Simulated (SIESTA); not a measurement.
## HfO2: 7 runs along one coordinate

System: HfO2 (12 atoms in the cell).
Method: Kohn-Sham DFT of a periodic cell, PBE, SPMS 1.0, converted to PSML, no spin polarisation (SIESTA 5.4.2).

The 7 runs differ only in the geometry, by an even scaling of the cell at fixed fractional positions. The structure derives from a Materials Project entry.

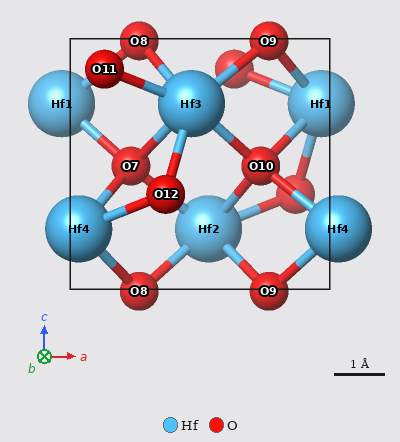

Figure 1. The structure of run 4 (ball-and-stick view of the cell of the calculation, along the b axis; atoms are numbered from 1 in the order of the input).

**Input of run 4**
```
SystemName                      HfO2
SystemLabel                     HfO2
NumberOfSpecies                 2
NumberOfAtoms                   12
%block ChemicalSpeciesLabel
  1  72 Hf
  2   8 O
%endblock ChemicalSpeciesLabel

LatticeConstant                 1.0 Ang
%block LatticeVectors
     5.2194633600     0.0000000000     0.0000000000
     0.0000000000     5.0047636900     0.0000000000
     0.0000000000     0.0000000000     5.0326850500
%endblock LatticeVectors
AtomicCoordinatesFormat         Fractional
%block AtomicCoordinatesAndAtomicSpecies
     0.9669940000     0.7325208200     0.7414403500  1  Hf
     0.5330060000     0.7325208200     0.2414403500  1  Hf
     0.4669940000     0.2674791800     0.7414403500  1  Hf
     0.0330060000     0.2674791800     0.2414403500  1  Hf
     0.6321274500     0.9286454000     0.8792672600  2  O
     0.8678725500     0.9286454000     0.3792672600  2  O
     0.2339485200     0.5398830500     0.4922923900  2  O
     0.2660514800     0.5398830500     0.9922923900  2  O
     0.7660514800     0.4601169500     0.9922923900  2  O
     0.7339485200     0.4601169500     0.4922923900  2  O
     0.1321274500     0.0713546000     0.8792672600  2  O
     0.3678725500     0.0713546000     0.3792672600  2  O
%endblock AtomicCoordinatesAndAtomicSpecies

%block kgrid.MonkhorstPack
    4   0   0  0.0
    0   4   0  0.0
    0   0   4  0.0
%endblock kgrid.MonkhorstPack
XC.Functional                   GGA
XC.Authors                      PBE
PAO.BasisSize                   DZP
PAO.EnergyShift                 0.002 Ry
Mesh.Cutoff                     800 Ry
OccupationFunction              FD
ElectronicTemperature           0.05 eV
MaxSCFIterations                120
SCF.MustConverge                false
SCF.Mixer.Method                Pulay
SCF.Mixer.Weight                0.25
SCF.Mixer.History               8
SCF.DM.Tolerance                5.0e-05
SCF.H.Tolerance                 1.0e-03 eV
WriteForces                     true
Charge.Mulliken                 end
```

Command:
```bash
siesta HfO2.fdf > HfO2.out 2>&1
```

Run 6 differs from it as follows:
```diff
-     5.2194633600     0.0000000000     0.0000000000
-     0.0000000000     5.0047636900     0.0000000000
-     0.0000000000     0.0000000000     5.0326850500
+     5.2881483861     0.0000000000     0.0000000000
+     0.0000000000     5.0706233964     0.0000000000
+     0.0000000000     0.0000000000     5.0989121849
```

**Results, with one run withheld**

| run | volume per atom (Å³) | free energy per atom, from the lowest run given (meV) | pressure (GPa) | gap on the mesh (eV) |
| --- | --- | --- | --- | --- |
| 1 | 10.298 | 93.33 | 30.50 | 4.50 |
| 2 | 10.517 | 56.76 | 23.14 | 4.42 |
| 3 | 10.736 | 29.75 | 16.50 | 4.35 |
| 4 | 10.955 | 11.37 | 10.50 | 4.28 |
| 5 | 11.175 | 0.79 | 5.09 | 4.21 |
| 6 | 11.394 | ? | ? | ? |
| 7 | 11.613 | 0.00 | −4.16 | 4.07 |

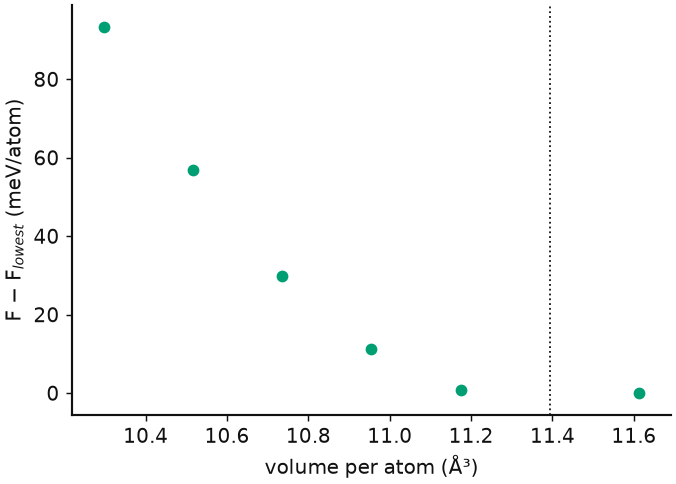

Figure 2. Free energy per atom of the runs given; the dotted line marks run 6.

Fit the runs given and predict run 6.

A cubic polynomial in V^(−2/3) (the Birch–Murnaghan form), fitted to the 6 runs given, misses them by at most 0.02 meV per atom. With x = V^(−2/3) − 0.20381 Å⁻², it reads F = 17.683 + 6383.9 x + 5.0094e+05 x² + 4.6455e+05 x³ (meV per atom). At run 6 it gives −2.77 meV per atom, and the run itself gives −2.76. The slope of the fit gives a pressure −dF/dV of 0.20 GPa there, and the run prints 0.22 GPa. The fit has its minimum at 11.404 Å³ per atom, where V d²F/dV² gives 239 GPa. Cell shape and fractional positions are held, so this is the stiffness under even scaling; the relaxed bulk modulus wasn't computed. The gap on the mesh goes, without turning, from 4.50 eV in run 1 to 4.07 eV in run 7; run 6 has 4.14 eV. These are gaps of this functional on this mesh, which can miss the band edges; they aren't the measured gap.

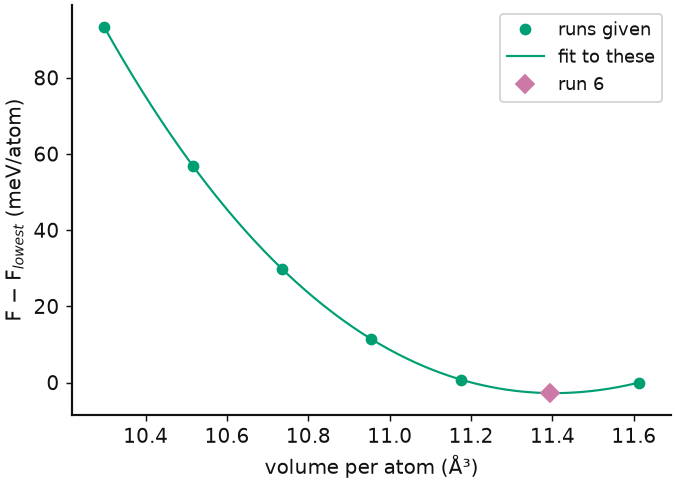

Figure 3. The fit and the withheld run.

**Some lines of the output (run 6)**
```
[...]
outcell: Cell volume (Ang**3)        :    136.7233
stepf: Fermi-Dirac step function
siesta: Etot    =     -9708.117159
siesta: FreeEng =     -9708.117159
        iscf     Eharris(eV)        E_KS(eV)     FreeEng(eV)     dDmax    Ef(eV) dHmax(eV)
siesta: E_KS(eV) =            -9768.1541
siesta: E_KS - E_eggbox =     -9768.1541
siesta: Etot    =     -9768.154140
siesta: FreeEng =     -9768.154140
siesta:         Fermi =      -3.620987
siesta: Cell volume =        136.723297 Ang**3
    Orbital volume contribution        =           7.406496 eV
```

Notes: Points of doubt noted for this run: mulliken charges of long orbitals; valence orbitals made in semicore potential. Spin–orbit coupling is left out, which matters for Hf. With a small basis of atomic orbitals these values can differ much from converged plane-wave results.

Run times: 7 timed runs behind this (PBE single point; inputs of 12 atoms) needed 3.1 to 3.6 min of wall time each (median 3.3 min), on one thread of Intel Xeon 6975P-C (Granite Rapids). The hosts were shared, so the times are rough.
